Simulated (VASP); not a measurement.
# Atoms in MnAu₄

MnAu₄ in the tetragonal space group I4/m, a = 6.439 Å and c = 3.947 Å. This is the relaxed structure, by PBEsol in VASP.

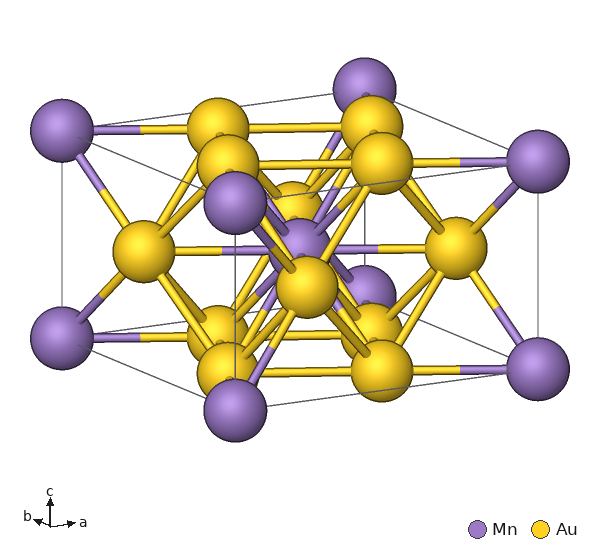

The picture shows more atoms than one cell owns: a corner is shared by eight cells, an edge by four and a face by two. That gives:

| element | place | drawn | share of each | atoms |
| --- | --- | --- | --- | --- |
| Mn | at a corner | 8 | 1/8 | 1 |
| Mn | inside | 1 | 1 | 1 |
| Au | on a face | 8 | 1/2 | 4 |
| Au | inside | 4 | 1 | 4 |

So the cell holds 2 Mn and 8 Au, which is two formula units of MnAu₄.

Its volume is 163.64 Å³ and the atoms in it weigh 1685.61 u, so the density is 1685.61 × 1.6605 / 163.64 = 17.10 g/cm³.

Run time: 4.3 min on 4 MPI ranks of Intel Xeon 6975P-C (Granite Rapids), shared host (VASP, cell relaxation, PBEsol, spin-polarised, MnAu4, 5 atoms, k-mesh 10×10×10, cutoff 450 eV).
